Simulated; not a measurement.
**Single-point calculation of AlIn2N3**

AlIn2N3 (Cmc2₁, 12 atoms in the cell), computed with DFT PBEsol, scalar-relativistic, plane waves, PAW, no spin polarisation.

The structure derives from a Materials Project entry. Figures and captions count atoms from 1; the log counts them from 0 in places.

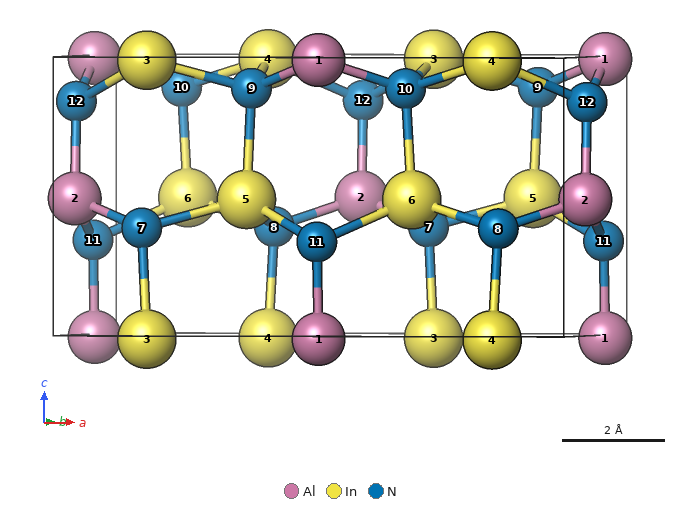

The structure as given in the input (ball-and-stick view of the cell 2 times as large as that of the calculation, set on its symmetry axes, seen at an oblique angle; atoms are numbered from 1 in the order of the input). An atom can appear more than once, as a periodic image. Near neighbours in the periodic cell (some may lie outside the picture): Al has 4 N at 1.90 to 1.92 Å; In has 4 N at 2.18 to 2.20 Å; N has 1 Al at 1.90 Å and 3 In at 2.18 to 2.20 Å; N has 2 Al at 1.91 to 1.92 Å and 2 In at 2.19 Å.

The input
```yaml
crystal:
  lattice:
    - [5.1481021059, -2.9628729689, 0.0]
    - [5.1481021059, 2.9628729689, 0.0]
    - [0.0, 0.0, 5.500038]
  atoms:
    - { symbol: Al, position: [0.341243, 0.658757, 0.989218] }
    - { symbol: Al, position: [0.658757, 0.341243, 0.489218] }
    - { symbol: In, position: [0.988295, 0.335413, 0.987121] }
    - { symbol: In, position: [0.664587, 0.011705, 0.987121] }
    - { symbol: In, position: [0.011705, 0.664587, 0.487121] }
    - { symbol: In, position: [0.335413, 0.988295, 0.487121] }
    - { symbol: "N", position: [0.968855, 0.332959, 0.385637] }
    - { symbol: "N", position: [0.667041, 0.031145, 0.385637] }
    - { symbol: "N", position: [0.031145, 0.667041, 0.885637] }
    - { symbol: "N", position: [0.332959, 0.968855, 0.885637] }
    - { symbol: "N", position: [0.368643, 0.631357, 0.337266] }
    - { symbol: "N", position: [0.631357, 0.368643, 0.837266] }
basis:
  ecutwfc: 420
kpoints:
  mp_grid: { grid: [4, 4, 4] }
hamiltonian:
  xc: pbesol
scf:
  occupations: { method: gaussian, width: 0.1 }
output:
  forces: true
  stress: true
  eigenvalues: true
```

Machine: 2 threads of Arm Neoverse V2, 24 GiB of memory available, shared host.

Command:
```bash
dft run input.yaml --threads 2 --pin off --max-ram 5120MiB --backend cpu --events-out ev --progress --plain --runs-dir out
```

The program's output
```
Engine: dft, aarch64-unknown-linux-gnu
Pseudopotentials: kind: paw
Pseudopotential: Al, paw, valence charge 3, recommended cutoff 420 eV (normal), Al.paw
Pseudopotential: In, paw, valence charge 13, recommended cutoff 420 eV (normal), In.paw
Pseudopotential: N, paw, valence charge 5, recommended cutoff 420 eV (normal), N.paw
Functional definition: PBEsol
  exchange = pbesol_x
  correlation = pbesol_c
Crystal: 12 atoms, lattice volume = 167.786 Å³
Basis set: ecut = 420 eV, 3247 PW (Γ), exchange–correlation on 80×80×80 points (8 copies of the dense FFT grid, shifted against one another)
Bands: 56, of which v1, the nominal top of the filled ones, is band 44 counted from 1 (43 counted from 0)
Symmetry: 4 space group operations
Space group: Cmc21 (ITA 36), of the structure as read, at distance tolerance 5.5e-5 Å
k-points: 21 of 64 (time reversal used)
Non-local potential: Al, projectors of the file, l = 0: 2, l = 1: 2, l = 2: 1
Non-local potential: In, projectors of the file, l = 0: 2, l = 1: 2, l = 2: 2, l = 3: 2
Non-local potential: N, projectors of the file, l = 0: 2, l = 1: 2, l = 2: 1
PAW form: soft (Blöchl's): semilocal exchange-correlation on the pseudo side does not see the compensation charge
PAW frozen core: Al, regenerated for the run's functional, and the local potential with it (the file was generated under x = pbe(κ = 0.804, μ = 0.2195149727645171), c = pbe(β = 0.06672455060314922))
PAW frozen core: In, regenerated for the run's functional, and the local potential with it (the file was generated under x = pbe(κ = 0.804, μ = 0.2195149727645171), c = pbe(β = 0.06672455060314922))
PAW frozen core: N, regenerated for the run's functional, and the local potential with it (the file was generated under x = pbe(κ = 0.804, μ = 0.2195149727645171), c = pbe(β = 0.06672455060314922))
PAW one-centre angular grid: Al, 110 points (default); XC on 64 Gauss nodes
PAW one-centre angular grid: In, 590 points (default); XC on 64 Gauss nodes
PAW one-centre angular grid: N, 110 points (default); XC on 64 Gauss nodes
Initial density: superposition of atomic densities (neutral atoms: chi_scale 0, normalization atom), corrected by the library's trained network
Initial wavefunctions: pseudopotential atomic-orbital guess
Functional: x = pbesol(κ = 0.804, μ = 0.12345679012345678), c = pbesol(β = 0.046)
SCF iter   1: F=—  HF=-25427.301453 eV  |F-HF|=—  |Δ(HF+E_count)|=         —  Δρ=1.33e-2  dr2=3.29e-1  ethr=1.77e-3  ⟨swp⟩=7.2  Hψ=4777  notcnv=0  defer=13
preconditioner: auto → Resta (q_TF=auto, 2.450 Å⁻¹)  ε∞=4.5  [insulator: Δε(μ)=0.713 eV  Ē_g=14.401 eV  σ=0.100 eV  W_gap=1.00  n_scr=46 (ndim 8)  ℏωp=26.9 eV  f_vac=0.000  D(μ)=0.00/eV (n_scr^D=0)  ε∞_Penn≈4.5]
SCF iter   2: F=—  HF=-25427.227454 eV  |F-HF|=—  |Δ(HF+E_count)|=   7.40e-2  Δρ=4.75e-3  dr2=5.02e-2  ethr=3.74e-4  ⟨swp⟩=2.6  Hψ=1719  notcnv=0  defer=64
SCF iter   3: F=—  HF=-25427.215195 eV  |F-HF|=—  |Δ(HF+E_count)|=   1.23e-2  Δρ=8.37e-4  dr2=1.16e-3  ethr=5.70e-5  ⟨swp⟩=2.0  Hψ=1451  notcnv=0  defer=30
automatic band count: iteration 3 solves 53 bands in place of 56: the levels show a gap, and the empty bands left out lie too high to hold charge; the band table lists the bands solved (type scf.n_extra_bands for more)
SCF iter   4: F=—  HF=-25427.214995 eV  |F-HF|=—  |Δ(HF+E_count)|=   2.01e-4  Δρ=1.41e-4  dr2=3.34e-5  ethr=1.32e-6  ⟨swp⟩=2.0  Hψ=1453  notcnv=0  defer=30
SCF iter   5: F=—  HF=-25427.215033 eV  |F-HF|=—  |Δ(HF+E_count)|=   3.81e-5  Δρ=4.07e-5  dr2=3.19e-6  ethr=3.80e-8  ⟨swp⟩=2.0  Hψ=1552  notcnv=0  defer=30
SCF iter   6: F=—  HF=-25427.215035 eV  |F-HF|=—  |Δ(HF+E_count)|=   1.67e-6  Δρ=1.01e-5  dr2=1.53e-7  ethr=3.62e-9  ⟨swp⟩=2.7  Hψ=2071  notcnv=0  defer=30
SCF iter   7: F=-25427.215035 eV  HF=-25427.215035 eV  |F-HF|=4.51e-10  |Δ(HF+E_count)|=   6.76e-8  Δρ=2.18e-6  dr2=7.88e-9  ethr=1.14e-10  ⟨swp⟩=8.8  Hψ=4307  notcnv=0
SCF 1 converged in 7 iterations: F = -25427.215035 eV  dr2 = 7.88e-9
  greatest PAW one-centre occupation: 0.984 electrons in one spin orbital (limit 2), on the In atom at site 5 (counted from 0), in its partial waves of l = 2
```

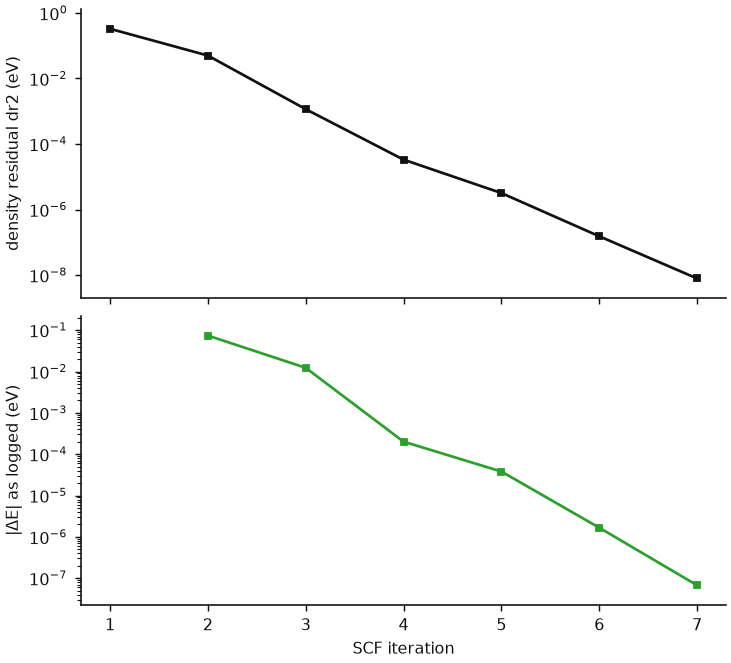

Convergence of the self-consistent field: density residual dr2 and size of the energy change against the SCF iteration. The residual falls at every step.

```
SCF converged after 7 iterations
Free energy (F): -25427.215035 eV
Harris-Foulkes:  -25427.215035 eV  (|F-HF|=4.51e-10)
Internal energy: -25427.215035 eV  (E = F + TS)
E sigma→0 (E₀):  -25427.215035 eV
Fermi energy:    8.849496 eV
--- Per-component energies (eV) ---
  E_band       = -13.548675
  E_kinetic    = 1801.996991
  E_local      = -5809.242445  (includes V_loc(G=0)·N_el)
  E_nonlocal   = 1774.935595
  E_hartree    = 2239.582250
  E_xc         = -1286.112768
  E_vxc        = -909.860334  (∫ρ·V_xc dr)
  E_paw        = -17991.704479  (= ΣΔE_a)
  E_vpaw       = -1350.548288  (= ΣTr[D̂ρ^β])
  E_aug_tail   = 0.000633  (compensation charges beyond the density's cutoff)
  E_ewald      = -6157.821293
  E_core_change = 1.150481  (= ΣΔE_core)
  E_smearing   = -0.000000  (= −TS)
  E_closure    = -0.000000  (closes the sum)
  Σ components = -25427.215035   (vs F -25427.215035, Δ=0.00e0)
--- Forces (eV/Å), atoms counted from 1 ---
  atom   1  Al    -0.00000000    -0.00064380     0.00812737
  atom   2  Al     0.00000000     0.00064380     0.00812737
  atom   3  In     0.00781381    -0.00721805     0.01238044
  atom   4  In    -0.00781381    -0.00721805     0.01238044
  atom   5  In    -0.00781381     0.00721805     0.01238044
  atom   6  In     0.00781381     0.00721805     0.01238044
  atom   7  N      0.14761859    -0.08920360    -0.07278825
  atom   8  N     -0.14761859    -0.08920360    -0.07278825
  atom   9  N     -0.14761859     0.08920360    -0.07278825
  atom  10  N      0.14761859     0.08920360    -0.07278825
  atom  11  N     -0.00000000     0.15306257     0.11267675
  atom  12  N      0.00000000    -0.15306257     0.11267675
  max |Σ_I F_I| component: 2.30e-5 eV/Å
--- Stress (GPa, compression-positive) ---
       -4.663438       0.000000       0.000000
        0.000000      -4.676650       0.000000
        0.000000       0.000000      -4.538477
  P = ⅓ Tr σ = -4.6262 GPa (-46.262 kbar)
--- Band table (eV; the first three rows and the last of 21) ---
  k-point 0: bands = ["-6.0155", "-5.9459", "-5.7600", "-5.7520", "-5.5895", "-5.4223", "-4.6078", "-4.5529", "-4.5063", "-4.4886", "-4.4791", "-4.4121", "-4.4096", "-4.3688", "-4.3659", "-4.3401", "-4.3360", "-4.3034", "-4.2649", "-4.2601", "-4.1894", "-3.1239", "-2.7580", "-2.5383", "-2.4669", "-2.4657", "2.8586", "3.8060", "3.9753", "4.1592", "4.3354", "4.5899", "4.6846", "5.9575", "5.9798", "6.2351", "6.3626", "6.4259", "6.4415", "7.8216", "7.8353", "8.3847", "8.4196", "8.4341", "9.2618", "11.7857", "13.2972", "13.6427", "14.2897", "14.4564", "15.3677", "15.4591", "15.6266"]
  k-point 1: bands = ["-5.9458", "-5.9091", "-5.7207", "-5.7155", "-5.5457", "-5.4372", "-4.5799", "-4.5396", "-4.5048", "-4.4986", "-4.4417", "-4.4126", "-4.4047", "-4.4014", "-4.3688", "-4.3506", "-4.3324", "-4.3060", "-4.2685", "-4.2359", "-4.2295", "-3.4045", "-2.7571", "-2.6838", "-2.4975", "-2.4970", "3.3624", "3.5456", "3.8348", "4.1507", "4.1643", "4.4695", "4.4938", "5.9470", "5.9557", "6.4458", "6.6262", "7.0606", "7.1741", "7.2276", "7.9416", "7.9707", "8.3134", "8.3219", "10.3840", "11.8517", "13.7104", "14.0364", "14.2888", "14.5365", "14.8490", "15.1073", "15.2434"]
  k-point 2: bands = ["-5.8740", "-5.8740", "-5.6778", "-5.6778", "-5.4745", "-5.4745", "-4.5306", "-4.5306", "-4.5265", "-4.5265", "-4.4281", "-4.4281", "-4.3784", "-4.3784", "-4.3464", "-4.3464", "-4.3081", "-4.3081", "-4.2421", "-4.2421", "-4.0499", "-4.0499", "-2.7476", "-2.7476", "-2.5285", "-2.5285", "3.2877", "3.2877", "3.8735", "3.8735", "5.1393", "5.1393", "5.1431", "5.1431", "5.2364", "5.2364", "7.2079", "7.2079", "7.7711", "7.7711", "8.1046", "8.1046", "8.1966", "8.1966", "11.5252", "11.5252", "14.2065", "14.2065", "14.2650", "14.2650", "14.8059", "14.8059", "14.9083"]
  k-point 20: bands = ["-5.9137", "-5.9137", "-5.5627", "-5.5627", "-5.4783", "-5.4783", "-4.5425", "-4.5425", "-4.4718", "-4.4718", "-4.4480", "-4.4480", "-4.3915", "-4.3915", "-4.3182", "-4.3182", "-4.2887", "-4.2887", "-4.2322", "-4.2322", "-3.5233", "-3.5233", "-3.3944", "-3.3944", "-2.8524", "-2.8524", "3.1486", "3.1486", "4.1566", "4.1566", "4.6245", "4.6245", "6.5693", "6.5693", "6.6564", "6.6564", "6.8793", "6.8793", "7.2205", "7.2205", "7.4272", "7.4272", "7.7128", "7.7128", "12.3407", "12.3407", "12.8316", "12.8316", "13.3227", "13.3227", "14.6796", "14.6796", "15.2037"]
```

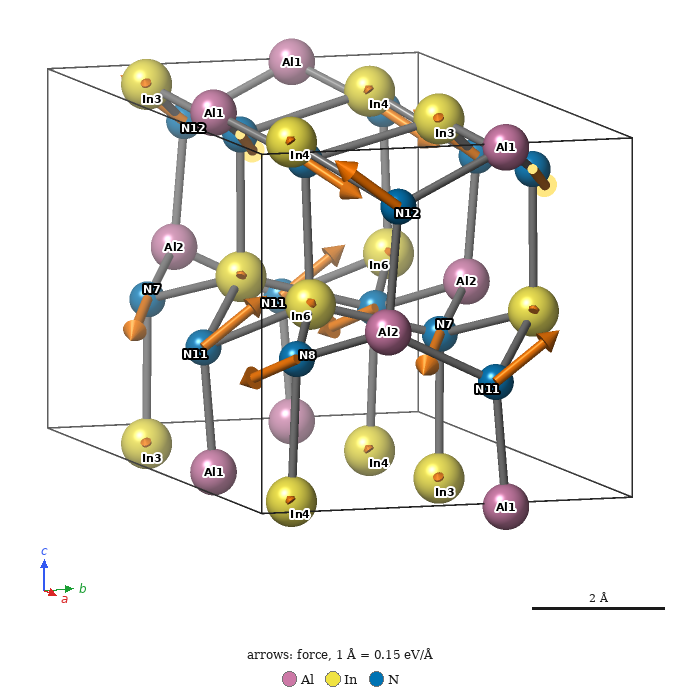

Forces on the atoms as orange arrows (ball-and-stick view of the cell 2 times as large as that of the calculation, set on its symmetry axes, seen slightly off an axis; atoms are numbered from 1 in the order of the input); the smallest are left out. The largest act on all 6 N atoms (0.19 eV/Å). The geometry is not a stationary point of this energy.

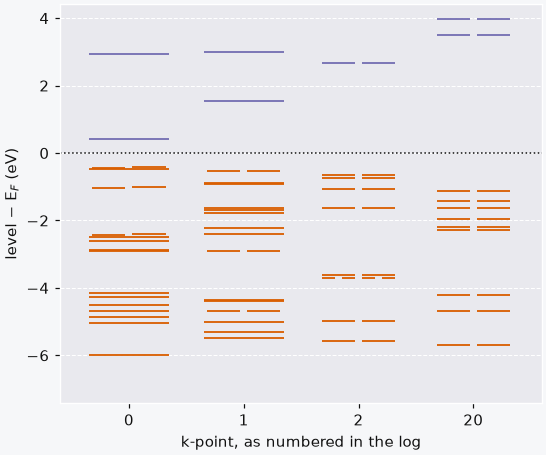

Kohn–Sham levels near the Fermi level (dotted) at the few k-points that the log prints; levels within 0.02 eV of each other stand side by side. Among these points the highest filled and lowest empty levels are 0.83 eV apart, which is the gap on the mesh.

Results in brief

| quantity | value |
| --- | --- |
| outcome | converged |
| space group (tolerance 0.01 Å) | Cmc2₁ (36) |
| electrons treated | 88 |
| free energy | −25427.2150 eV |
| Fermi energy | 8.849 eV |
| gap on the k-point mesh | 0.83 eV |
| pressure | −4.63 GPa |
| largest force (length of the vector) | 0.190 eV/Å |
| wall time | 8.6 s (CPU time 17 s) |
| peak memory | 0.46 GiB |
